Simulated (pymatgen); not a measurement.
# MgCd₃ in two crystal structures

MgCd₃ is shown here in two structures: cubic Pm3̄m with a = 4.395 Å, and hexagonal P6̄m2 with a = 3.135 Å and c = 10.038 Å; both cells were computed by DFT. Both patterns are computed, not measured: kinematic X-ray intensities for Cu Kα radiation (1.5418 Å) from 0° to 80°, with B factors of 1.4 to 1.8 Å² and neutral spherical atoms. Lines under 0.5 % of the strongest are left out.

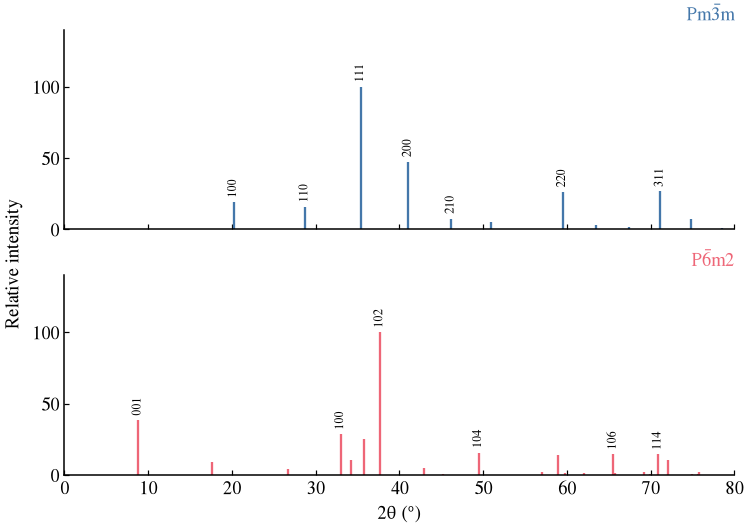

A line at 41.08° (47 %) points to Pm3̄m: P6̄m2 has none within 0.6° of it. A line at 37.67° (100 %) points to P6̄m2: Pm3̄m has none within 0.6° of it. The Pm3̄m form takes 21.2 Å³ an atom, the P6̄m2 form 21.4 Å³. The simulation doesn't tell which of the two is stable.

Measured cost of the runs behind these results (pymatgen, X-ray powder pattern, MgCd3): 2 runs, 1.4 to 1.5 s each, on 1 thread of Arm Neoverse V1, shared host.
